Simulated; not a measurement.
# Sr2Cu3O5 (Immm): ballistic conductance

Is Sr2Cu3O5 (Immm) a good ballistic conductor along one low-index direction?

Main program and level: unnamed code; plane-wave DFT, LDA, PAW files; ballistic transport by layer matching (Landauer), zero bias.

## Step 1: Starting point

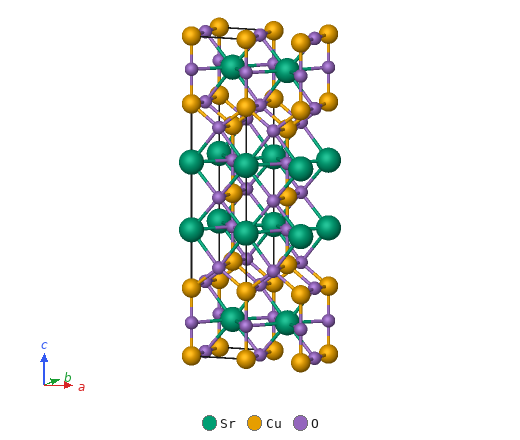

Start, viewed slightly off an axis; strontium teal, copper orange, oxygen purple. 2×1×1 cells are drawn. This picture shows the conventional cell, with its axes. Some periodic images of atoms are drawn too.

## Step 2: Ground state

A single point of the primitive cell comes first: the pressure and the density of states show where the cell and the Fermi level stand.

input.yaml

```yaml
crystal:
  lattice:
    - [-1.729867, 1.97581, 9.349472]
    - [1.729867, -1.97581, 9.349472]
    - [1.729867, 1.97581, -9.349472]
  atoms:
    - { symbol: Sr, position: [0.394225, 0.394225, 0.0] }
    - { symbol: Sr, position: [0.605775, 0.605775, 0.0] }
    - { symbol: Cu, position: [0.0, 0.0, 0.0] }
    - { symbol: Cu, position: [0.787938, 0.787938, 0.0] }
    - { symbol: Cu, position: [0.212062, 0.212062, 0.0] }
    - { symbol: O, position: [0.103833, 0.103833, 0.0] }
    - { symbol: O, position: [0.896167, 0.896167, 0.0] }
    - { symbol: O, position: [0.5, 0.0, 0.5] }
    - { symbol: O, position: [0.280824, 0.780824, 0.5] }
    - { symbol: O, position: [0.719176, 0.219176, 0.5] }
hamiltonian:
  xc: lda
scf:
  occupations: { method: fermi_dirac, width: 0.1 }
kpoints:
  mp_grid: { grid: [16, 16, 16] }
output:
  dos: { projected: false, e_range: [-8, 6], de: 0.05 }
  forces: true
  stress: true
  write_potential: true
  write_density: true
  volumetric_format: npy
  elf: true
```

The run is started by

```sh
> dft run input.yaml --threads 2 --pin off --max-ram 4096MiB --backend cpu --events-out ev --progress --plain --runs-dir out
```

Numbers of over 12 decimals in the logs are rounded to 6 here.

The program printed:

```text
basis.fft_grid_basis auto: the FFT boxes are laid along the combinations [[1, -1, 0], [0, 1, 0], [0, 1, 1]] of the cell's own vectors, 5.252, 9.711 and 3.460 Å long. The dense box has 36×72×24 points. Along the cell's own vectors, as sized, it would have 72×72×72, 6.00 times as many. Of the 8 symmetry operations that the crystal satisfies within crystal.symmetry.tolerance (time reversal apart; of a slab, those that k [...]
Engine: dft, aarch64-unknown-linux-gnu
Pseudopotentials: kind: paw
Pseudopotential: Sr, paw, valence charge 10, recommended cutoff 420 eV (normal), Sr.paw
Pseudopotential: Cu, paw, valence charge 19, recommended cutoff 420 eV (normal), Cu.paw
Pseudopotential: O, paw, valence charge 6, recommended cutoff 420 eV (normal), O.paw
Functional definition: SPW92
  exchange = slater_x
  correlation = pw_c
Crystal: 10 atoms, lattice volume = 127.822 Å³
Basis set: ecut = 420 eV, 2509 PW (Γ), FFT grids on a1−a2, a2, a2+a3
Bands: 65, of which v1, the nominal top of the filled ones, is band 54 counted from 1 (53 counted from 0)
Symmetry: 8 space group operations
Space group: Immm (ITA 71), of the structure as read, at distance tolerance 5.0e-5 Å
k-points: 621 of 4096
Non-local potential: Sr, projectors of the file, l = 0: 3, l = 1: 2, l = 2: 2
Non-local potential: Cu, projectors of the file, l = 0: 3, l = 1: 2, l = 2: 3, l = 3: 1
Non-local potential: O, projectors of the file, l = 0: 2, l = 1: 2, l = 2: 1
PAW form: soft (Blöchl's): semilocal exchange-correlation on the pseudo side does not see the compensation charge
PAW frozen core: Sr, regenerated for the run's functional, and the local potential with it (the file was generated under x = pbe(κ = 0.804, μ = 0.219515), c = pbe(β = 0.066725))
PAW frozen core: Cu, regenerated for the run's functional, and the local potential with it (the file was generated under x = pbe(κ = 0.804, μ = 0.219515), c = pbe(β = 0.066725))
PAW frozen core: O, regenerated for the run's functional, and the local potential with it (the file was generated under x = pbe(κ = 0.804, μ = 0.219515), c = pbe(β = 0.066725))
PAW one-centre angular grid: Sr, 110 points (default); XC on 64 Gauss nodes
PAW one-centre angular grid: Cu, 590 points (default); XC on 64 Gauss nodes
PAW one-centre angular grid: O, 110 points (default); XC on 64 Gauss nodes
Initial density: superposition of atomic densities (neutral atoms: chi_scale 0, normalization atom), corrected by the library's trained network
Initial wavefunctions: pseudopotential atomic-orbital guess
Functional: x = slater, c = lda
SCF iter   1: F=—  HF=-29334.672047 eV  |F-HF|=—  |Δ(HF+E_count)|=         —  Δρ=2.06e-2  dr2=5.31e-1  ethr=1.77e-3  ⟨swp⟩=7.4  Hψ=171726  notcnv=0  defer=613
preconditioner: auto → LDOS  [metal: Δε(μ)=0.003 eV  Ē_g=11.798 eV  σ=0.100 eV  W_gap=0.01  n_scr=42 (ndim 8)  ℏωp=29.2 eV  f_vac=0.010  D(μ)=5.09/eV (n_scr^D=42)  β→1.0]
SCF iter   2: F=—  HF=-29334.743244 eV  |F-HF|=—  |Δ(HF+E_count)|=   7.12e-2  Δρ=2.72e-2  dr2=5.52e-1  ethr=4.97e-4  ⟨swp⟩=2.9  Hψ=86366  notcnv=0  defer=1207
preconditioner: auto → Kerker (q_TF=auto, 2.649 Å⁻¹)  [metal: Δε(μ)=0.001 eV  Ē_g=12.037 eV  σ=0.100 eV  W_gap=0.00  n_scr=42 (ndim 8)  ℏωp=29.2 eV  f_vac=0.004  D(μ)=4.69/eV (n_scr^D=42)  β→0.5]
SCF iter   3: F=—  HF=-29334.583159 eV  |F-HF|=—  |Δ(HF+E_count)|=   1.60e-1  Δρ=9.42e-3  dr2=8.28e-2  ethr=4.97e-4  ⟨swp⟩=2.0  Hψ=61618  notcnv=0  defer=1207
SCF iter   4: F=—  HF=-29334.570205 eV  |F-HF|=—  |Δ(HF+E_count)|=   1.30e-2  Δρ=2.05e-3  dr2=7.17e-3  ethr=7.73e-5  ⟨swp⟩=2.1  Hψ=62467  notcnv=0  defer=1194
SCF iter   5: F=—  HF=-29334.569124 eV  |F-HF|=—  |Δ(HF+E_count)|=   1.08e-3  Δρ=8.69e-4  dr2=1.37e-3  ethr=6.70e-6  ⟨swp⟩=2.1  Hψ=54480  notcnv=0  defer=1194
SCF iter   6: F=—  HF=-29334.568861 eV  |F-HF|=—  |Δ(HF+E_count)|=   2.63e-4  Δρ=3.05e-4  dr2=4.11e-4  ethr=1.28e-6  ⟨swp⟩=2.7  Hψ=62233  notcnv=0  defer=1194
SCF iter   7: F=—  HF=-29334.568781 eV  |F-HF|=—  |Δ(HF+E_count)|=   8.03e-5  Δρ=2.05e-4  dr2=1.86e-4  ethr=3.84e-7  ⟨swp⟩=1.9  Hψ=54988  notcnv=0  defer=1194
SCF iter   8: F=—  HF=-29334.568747 eV  |F-HF|=—  |Δ(HF+E_count)|=   3.44e-5  Δρ=1.37e-4  dr2=3.91e-5  ethr=1.74e-7  ⟨swp⟩=2.0  Hψ=55835  notcnv=0  defer=1194
SCF iter   9: F=—  HF=-29334.568740 eV  |F-HF|=—  |Δ(HF+E_count)|=   6.80e-6  Δρ=3.75e-5  dr2=3.23e-6  ethr=3.65e-8  ⟨swp⟩=2.9  Hψ=69829  notcnv=0  defer=1194
SCF iter  10: F=—  HF=-29334.568739 eV  |F-HF|=—  |Δ(HF+E_count)|=   7.18e-7  Δρ=1.67e-5  dr2=3.37e-7  ethr=3.02e-9  ⟨swp⟩=2.1  Hψ=60600  notcnv=0  defer=1194
SCF iter  11: F=—  HF=-29334.568739 eV  |F-HF|=—  |Δ(HF+E_count)|=   5.78e-8  Δρ=9.20e-6  dr2=1.45e-7  ethr=9.35e-11  ⟨swp⟩=15.8  Hψ=316794  notcnv=0
SCF iter  12: F=-29334.568739 eV  HF=-29334.568739 eV  |F-HF|=2.73e-8  |Δ(HF+E_count)|=   1.94e-8  Δρ=3.57e-6  dr2=2.99e-8  ethr=9.35e-11  ⟨swp⟩=8.0  Hψ=255027  notcnv=0
SCF 1 converged in 12 iterations: F = -29334.568739 eV  dr2 = 2.99e-8
  greatest PAW one-centre occupation: 1.000 electrons in one spin orbital (limit 2), on the Cu atom at site 4 (counted from 0), in its partial waves of l = 0
SCF converged after 12 iterations
Free energy (F): -29334.568739 eV
Harris-Foulkes:  -29334.568739 eV  (|F-HF|=2.73e-8)
Internal energy: -29334.409601 eV  (E = F + TS)
E sigma→0 (E₀):  -29334.489170 eV
Entropy (-TS):   -0.159138 eV (-15.914 meV/atom)
Fermi energy:    10.005060 eV
--- Per-component energies (eV) ---
  E_band       = -1484.274792
  E_kinetic    = 2249.940394
  E_local      = -19257.932693  (includes V_loc(G=0)·N_el)
  E_nonlocal   = 1848.477547
  E_hartree    = 8213.895805
  E_xc         = -970.235444
  E_vxc        = -1132.855063  (∫ρ·V_xc dr)
  E_paw        = -10705.375407  (= ΣΔE_a)
  E_vpaw       = -1619.718046  (= ΣTr[D̂ρ^β])
  E_aug_tail   = 0.013103  (compensation charges beyond the density's cutoff)
  E_ewald      = -10715.614764
  E_core_change = 2.421859  (= ΣΔE_core)
  E_smearing   = -0.159138  (= −TS)
  E_closure    = -0.000000  (closes the sum)
  Σ components = -29334.568739   (vs F -29334.568739, Δ=0.00e0)
--- Forces (eV/Å), atoms counted from 1 ---
  atom   1  Sr     0.00000000     0.00000000     0.04955630
  atom   2  Sr     0.00000000     0.00000000    -0.04955630
  atom   3  Cu     0.00000000     0.00000000     0.00000000
  atom   4  Cu     0.00000000     0.00000000    -0.05430498
  atom   5  Cu     0.00000000     0.00000000     0.05430498
  atom   6  O      0.00000000     0.00000000    -0.08817890
  atom   7  O      0.00000000     0.00000000     0.08817890
  atom   8  O      0.00000000     0.00000000     0.00000000
  atom   9  O      0.00000000     0.00000000    -0.17341473
  atom  10  O      0.00000000     0.00000000     0.17341473
  max |Σ_I F_I| component: 0.00e0 eV/Å
--- Stress (GPa, compression-positive) ---
       -8.823322       0.000000       0.000000
        0.000000     -12.174763       0.000000
        0.000000       0.000000     -11.432313
  P = ⅓ Tr σ = -10.8101 GPa (-108.101 kbar)
--- Band table (eV; the first three rows and the last of 621) ---
  k-point 0: bands = [... 50 lower, 9.0367, 9.3251, 9.5414, 9.6416, 9.8020, 11.5522, 13.5929, 13.9849, ... 7 higher]
  k-point 1: bands = [... 50 lower, 9.2401, 9.3003, 9.4921, 9.6551, 9.7715, 11.7552, 13.7445, 14.1044, ... 7 higher]
  k-point 2: bands = [... 50 lower, 9.2752, 9.3823, 9.6423, 9.6967, 9.7620, 12.2653, 14.1573, 14.3620, ... 7 higher]
  k-point 620: bands = [... 50 lower, 9.0873, 9.2575, 9.4090, 9.4167, 9.8819, 12.2307, 12.5548, 14.6996, ... 7 higher]
```

Run time: 5.2 min. Hardware: 2 threads of Arm Neoverse V2, shared host; peak memory 2.9 GiB; 10 min of CPU time.

In the SCF lines HF is the Harris–Foulkes energy and dr2 the Hartree energy of the density residual, in eV; the loop may stop once dr2 is under the threshold and the program's other checks hold. Hψ counts applications of the Hamiltonian.

This run has no spin polarisation although its electron count is odd.

Numbers from this step:

| Item | Value |
| --- | --- |
| free energy | -29334.5687 eV |
| energy at zero smearing | -29334.4892 eV |
| Fermi energy | 10.01 eV |
| pressure | -10.81 GPa |

The density of states has structure finer than the step of the table below, so its rows give means over 1 eV, whole bins alone (the curve runs from -8 to 5.55 eV). Peaks (eV: height): -4.4: 15.8, -4.2: 13.3, -2.8: 12.8, -2.0: 14.9, -1.6: 18.7, -1.3: 19.5, -0.9: 18.3.

Cut short of the highest computed levels, where the bands run out. Density of states against energy, zero at the Fermi level; means over each step:

```csv
energy (eV),density of states (states/eV a cell)
-7,0.0781
-6,3.20
-5,6.68
-4,10.2
-3,7.06
-2,13.1
-1,13.4
0,4.94
1,1.39
2,0.394
3,1.14
4,1.55
5,3.17
```

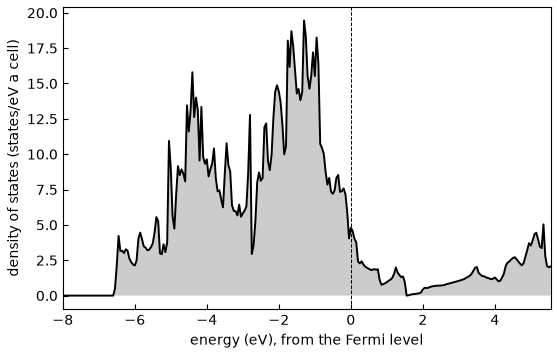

Density of states, plotted against energy.

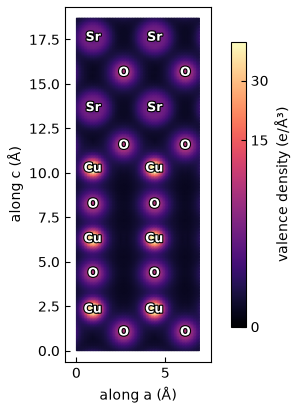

Valence density in the ac plane of the conventional cell at fractional y = 0.000, with atoms of Sr and Cu and O within 0.2 Å of it. It is the smooth field of the valence electrons, not physical close to the nuclei. The map starts off the cell's origin, so that atoms lie inside it. The colour scale is stretched toward low values.

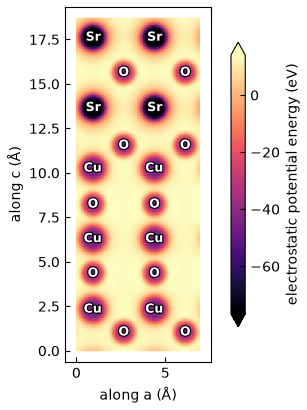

Electrostatic potential energy in the ac plane of the conventional cell at fractional y = 0.000, with atoms of Sr and Cu and O within 0.2 Å of it. With pseudopotentials it is smooth inside the atoms' cores, unlike the true potential. The map starts off the cell's origin, so that atoms lie inside it.

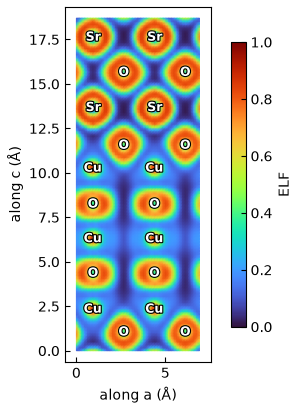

ELF in the ac plane of the conventional cell at fractional y = 0.000, with atoms of Sr and Cu and O within 0.2 Å of it. It is the smooth field of the valence electrons, not physical close to the nuclei. The map starts off the cell's origin, so that atoms lie inside it.

The pressure of -11 GPa shows that this functional would shrink the cell, by an amount that the stiffness sets; the lattice is kept as given.

## Step 3: Current along the normal of (001)

System of this step: Sr2Cu3O5. It takes space group Immm (No. 71, orthorhombic). Conventional cell: a = 3.460 Å, b = 3.952 Å, c = 18.699 Å, α = 90.00°, β = 90.00°, γ = 90.00°. Nearest to Cu lie 4 O at 1.94 to 1.98 Å. O has 2 Cu at 1.98 Å and 4 Sr at 2.63 Å nearest. Nearest to O lie 2 Cu at 1.94 to 2.02 Å and 4 Sr at 2.63 Å. Nearest to Sr lie 8 O at 2.63 to 2.74 Å. Cu has 5 O at 1.98 to 2.16 Å nearest. O has 4 Cu at 1.98 to 2.16 Å and 2 Sr at 2.74 Å nearest. built on the (0 0 1) plane. Farther neighbours and most contacts between anions are not listed.

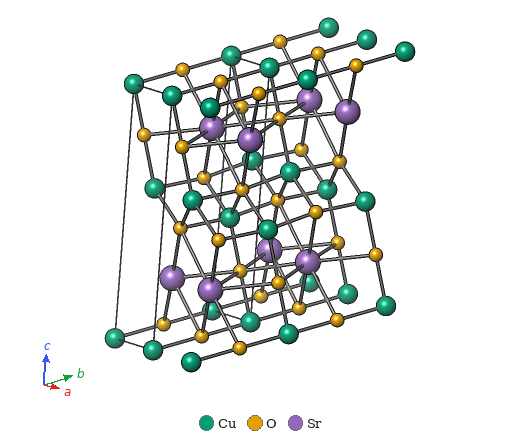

The cell of this step (copper teal, oxygen orange, strontium purple). 2×2×1 cells are drawn. Some periodic images of atoms are drawn too.

input.yaml

```yaml
crystal:
  lattice:
    - [3.459734, 0.0, 0.0]
    - [0.0, 3.95162, 0.0]
    - [1.729867, 1.97581, 9.349472]
  atoms:
    - { symbol: Cu, position: [0.0, 0.0, 0.0] }
    - { symbol: O, position: [0.0, 0.5, 0.0] }
    - { symbol: O, position: [0.896167, 0.896167, 0.207666] }
    - { symbol: Sr, position: [0.394225, 0.394225, 0.21155] }
    - { symbol: Cu, position: [0.787938, 0.787938, 0.424124] }
    - { symbol: O, position: [0.780824, 0.280824, 0.438352] }
    - { symbol: O, position: [0.219176, 0.719176, 0.561648] }
    - { symbol: Cu, position: [0.212062, 0.212062, 0.575876] }
    - { symbol: Sr, position: [0.605775, 0.605775, 0.78845] }
    - { symbol: O, position: [0.103833, 0.103833, 0.792334] }
hamiltonian:
  xc: lda
scf:
  occupations: { method: fermi_dirac, width: 0.1 }
kpoints:
  mp_grid: { grid: [12, 10, 5] }
output:
  transmission:
    leads: [[0, 0]]
    kmesh: [22, 20]
    e_range: [-0.27, 0.27]
    de: 0.036
```

The program printed:

```text
Warning: crystal.symmetry: narrowed to the stabiliser of the k-point mesh — unitary ops 8 → 2; excluded 6 operations that carry a point of the 12×10×5 mesh (shift [0, 0, 0]) off the mesh (the run samples exactly the mesh kpoints.mp_grid names, as under crystal.symmetry.detect: false, and its converged state has the mesh's symmetry, not the crystal's; ε∞, the Born charges and the force constants of a linear response (`dielectric:` by the response, `phonons.method: dfpt`) are averaged over those of the crystal's operations that the state keeps within a tolerance, where `mesh_tensors`, `unaveraged_element` or `gamma_mean_max_change_ev_ang2` stands beside them; [rest of the remark cut]
[...]
Crystal: 10 atoms, lattice volume = 127.822 Å³
Basis set: ecut = 420 eV, 2509 PW (Γ)
Bands: 65, of which v1, the nominal top of the filled ones, is band 54 counted from 1 (53 counted from 0)
Symmetry: 2 space group operations
k-points: 302 of 600
[...]
SCF iter   1: F=—  HF=-29334.673389 eV  |F-HF|=—  |Δ(HF+E_count)|=         —  Δρ=2.03e-2  dr2=5.01e-1  ethr=1.77e-3  ⟨swp⟩=7.4  Hψ=83412  notcnv=0  defer=296
[...]
SCF iter  12: F=-29334.571260 eV  HF=-29334.571260 eV  |F-HF|=5.85e-8  |Δ(HF+E_count)|=   2.36e-8  Δρ=5.08e-6  dr2=6.08e-8  ethr=9.35e-11  ⟨swp⟩=1.5  Hψ=41544  notcnv=0
SCF 1 converged in 12 iterations: F = -29334.571260 eV  dr2 = 6.08e-8
[...]
transmission: 322 of 3108 steps passed
transmission: 630 of 3108 steps passed
[...]
transmission: 3108 of 3108 steps passed
SCF converged after 12 iterations
Free energy (F): -29334.571260 eV
[...]
Internal energy: -29334.415781 eV  (E = F + TS)
E sigma→0 (E₀):  -29334.493520 eV
Entropy (-TS):   -0.155479 eV (-15.548 meV/atom)
Fermi energy:    10.006373 eV
[...]
--- Band table (eV; the first three rows and the last of 302) ---
  k-point 0: bands = [... 50 lower, 9.0359, 9.3248, 9.5431, 9.6425, 9.8045, 11.5522, 13.5931, 13.9850, ... 7 higher]
  k-point 1: bands = [... 50 lower, 9.0213, 9.3064, 9.4892, 9.5625, 9.8441, 11.7184, 13.2023, 14.3367, ... 7 higher]
  k-point 2: bands = [... 50 lower, 9.0761, 9.2662, 9.4196, 9.4421, 9.8795, 12.0981, 12.7002, 14.6685, ... 7 higher]
  k-point 301: bands = [... 50 lower, 9.2258, 9.4160, 10.1995, 10.8105, 11.5298, 11.9468, 14.2976, 15.3478, ... 7 higher]
--- Transmission ---
  basis      : 119 plane waves across, 14 finite elements along
  points     : 222, standing for a mesh of 22 x 20
  filling    : by the input's occupations and mesh, since the crystals that have channels conduct as metals do. If one of these is a semiconductor, that mesh has misplaced its level
  energies   : 16 from -0.270000 to 0.270000 eV about the Fermi level, 0.036000 eV apart; the leads are filled to 0.000000 eV, and channels, transmission and decay are at 0.018000 eV
  crystal 0  : Sr2O5Cu3, at the sites [0, 0], period 9.3495 Å: whole cells are its period
    offset         : up to 0.0000 Å between an atom of the period and one for which it stands
    filled         : 30.9 meV over the level at which it is neutral
    channels       : 2.000000e-1 a spin
    conductance    : 1.0825e14 S/m² at 300 K; may be off by some 0.1 % by where its bands' edges are placed, 33.0 % from the k-mesh, 3.5 % from the distance to neutral
    slowest decay  : 0.0176 /Å at (0.0909, 0.3500)
```

Run time: 26 min. Hardware: 2 threads; peak memory 1.6 GiB.

This step gave:

```yaml
free_energy: -29334.5713 eV
energy_at_zero_smearing: -29334.4935 eV
cell_area: 13.67 Å²
ballistic_conductance_of_the_lead: 1.08e14 S/m²
estimated_errors_of_the_lead_s_conductance: 0.1, 33, 3.5 % (band edges, k-mesh, distance from neutral)
lead_conductance_per_cell: 0.1910 G₀
```

Per spin. Table of open channels, zone mean, lead by energy, zero at the Fermi level:

```csv
energy (eV),"open channels, zone mean, lead"
-0.270,0.345
-0.234,0.227
-0.198,0.316
-0.162,0.298
-0.126,0.280
-0.090,0.236
-0.054,0.218
-0.018,0.177
0.018,0.2
0.054,0.186
0.090,0.2
0.126,0.177
0.162,0.177
0.198,0.155
0.234,0.141
0.270,0.159
```

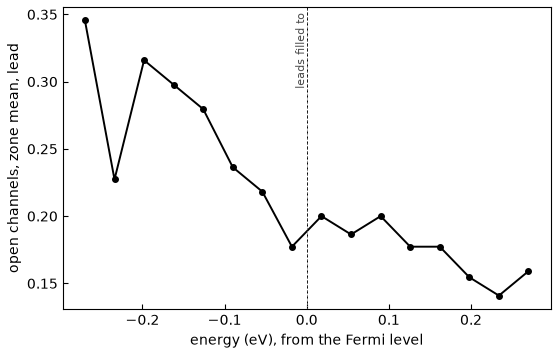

Open channels, zone mean, lead, plotted against energy.

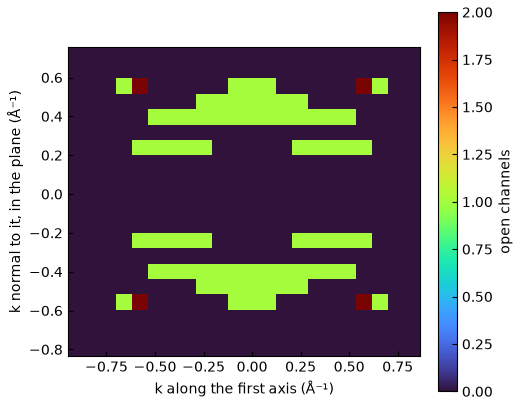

Open channels over k1 and k2. At -0.0180 eV from the Fermi level (the log's summary may quote the solved energy on the other side of it).

K parallel (0, 0); listed up to 1.5 Å⁻¹. The Im kz of the slowest decaying states by energy, zero at the Fermi level:

```csv
energy (eV),decay 1 (Å⁻¹),decay 2 (Å⁻¹),decay 3 (Å⁻¹),decay 4 (Å⁻¹)
-0.270,0.0905,0.182,0.423,0.511
-0.234,0.0776,0.192,0.418,0.528
-0.198,0.200,0.412,0.544,0.584
-0.162,0.207,0.404,0.560,0.589
-0.126,0.213,0.392,0.575,0.579
-0.090,0.189,0.219,0.372,0.564
-0.054,0.223,0.315,0.557,0.603
-0.018,0.227,0.340,0.552,0.616
0.018,0.231,0.360,0.548,0.629
0.054,0.234,0.377,0.545,0.641
0.090,0.236,0.392,0.543,0.652
0.126,0.238,0.405,0.541,0.664
0.162,0.240,0.418,0.539,0.675
0.198,0.242,0.429,0.538,0.685
0.234,0.243,0.440,0.536,0.696
0.270,0.244,0.450,0.535,0.706
```

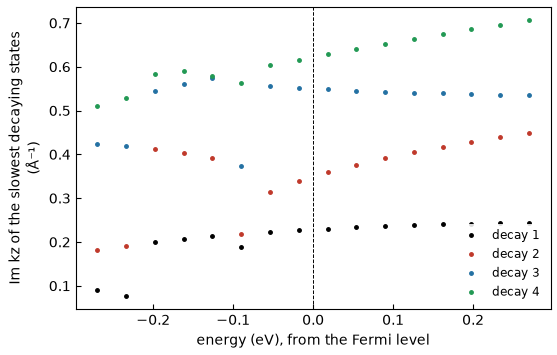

Im kz of the slowest decaying states, plotted against energy.

The program's largest error estimate for it is 33 %, from the k-mesh.

By hand: G/A = G0 N/A = 7.748×10⁻⁵ S × 0.1910 / 13.67×10⁻²⁰ m² = 0.108×10¹⁵ S/m², with N the thermal mean of the channels per spin.

[end of part 1 of 2]

[Logs are printed without paths, hosts, clocks, repeated set-up lines and the standing remarks that a program may print on its own settings, such as how far it seeks lower states.]

[Hosts, paths, dates, database ids (printed as entryN), source tags and the programs' standing remarks are cut or masked in the printed files.]
